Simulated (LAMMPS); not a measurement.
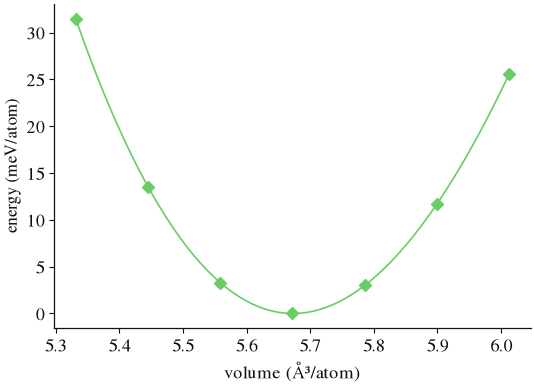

Plotted: energy against volume for C, space group P6_3/mmc (No. 194).

The given structure:
```cif
data_structure
_symmetry_space_group_name_H-M 'P 1'
_symmetry_Int_Tables_number 1
_cell_length_a 2.5221
_cell_length_b 2.5221
_cell_length_c 12.3557
_cell_angle_alpha 90.000
_cell_angle_beta 90.000
_cell_angle_gamma 120.000
_cell_volume 68.06
loop_
_atom_site_label
_atom_site_type_symbol
_atom_site_fract_x
_atom_site_fract_y
_atom_site_fract_z
_atom_site_occupancy
C1 C 0.66667 0.33333 0.35417 1
C2 C 0.33333 0.66667 0.85417 1
C3 C 0.66667 0.33333 0.14583 1
C4 C 0.33333 0.66667 0.64583 1
C5 C 0.66667 0.33333 0.47917 1
C6 C 0.33333 0.66667 0.97917 1
C7 C 0.66667 0.33333 0.02083 1
C8 C 0.33333 0.66667 0.52083 1
C9 C 0.00000 0.00000 0.81250 1
C10 C 0.00000 0.00000 0.31250 1
C11 C 0.00000 0.00000 0.68750 1
C12 C 0.00000 0.00000 0.18750 1
```

Calculation (LAMMPS 22 Jul 2025 update 4): interatomic potential or force field; energies at scaled volumes of the given cell, shape and fractions fixed unless a setting frees them, counted from the fit's minimum, third-order Birch-Murnaghan fit.

- method: MEAM
- potentials: SiC.meam

From this curve and the settings, what does the calculation give for the pressure at the same points?

The pressure falls from 31.06 GPa at volume 5.3317 Å³/atom to −22.98 GPa at 6.0124 Å³/atom, and changes sign near 5.67 Å³/atom.

| volume (Å³/atom) | pressure (GPa) |
| --- | --- |
| 5.3317 | 31.06 |
| 5.4452 | 19.71 |
| 5.5586 | 9.41 |
| 5.6721 | 0.08 |
| 5.7855 | −8.38 |
| 5.8989 | −16.04 |
| 6.0124 | −22.98 |

Note: shape and atomic fractions are frozen while scaling, which makes layered, chain and framework solids too stiff.

Timing: the LAMMPS run behind this took 0.15 s of wall time on one thread of Arm Neoverse N1. Launch command: `lmp -in in.lammps -log none -nocite`. The host was shared with other jobs, which can slow a run.
